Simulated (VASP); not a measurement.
# Band structure of Hf₂InC

Hf₂InC in the hexagonal space group P6₃/mmc, a = 3.310 Å and c = 14.773 Å. The bands below were computed with PBEsol in VASP (10 × 10 × 2 k-points). Dots are the computed points. Zero is the Fermi level.

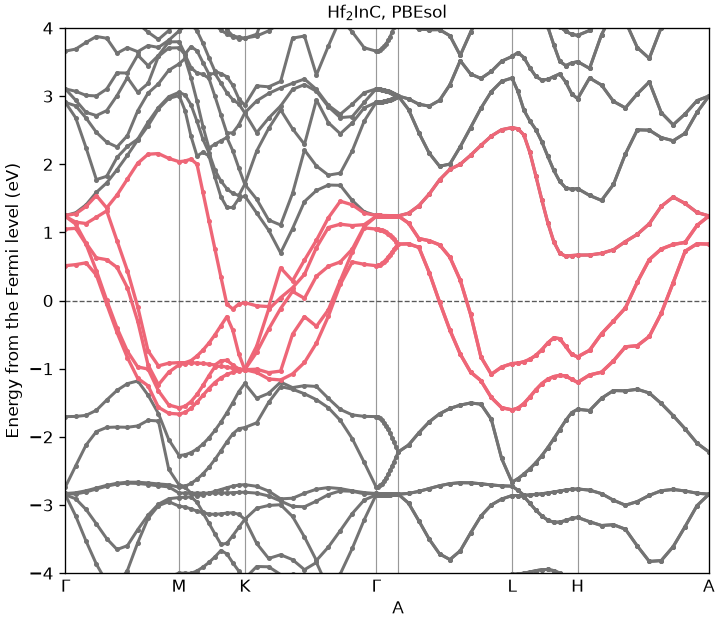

Five bands cross the Fermi level on these lines, so there is no gap. The lowest of them runs from −1.67 eV at M to 0.83 eV between A and H (about 9 % of the way from A). Another, higher up, runs from −1.60 eV at L to 1.07 eV between Γ and K (about 9 % of the way from Γ). The run leaves out spin–orbit coupling, which for Hf and In splits and shifts bands noticeably. The structure is taken as given: this run doesn't tell whether it is the form that the compound takes at room conditions.

Cost of the run (VASP, SCF and bands, PBEsol, Hf2InC, 8 atoms, k-mesh 10×10×2, cutoff 520 eV): 2.7 min of wall time on 8 MPI ranks of AMD EPYC 7R43 (Zen 3), shared host.
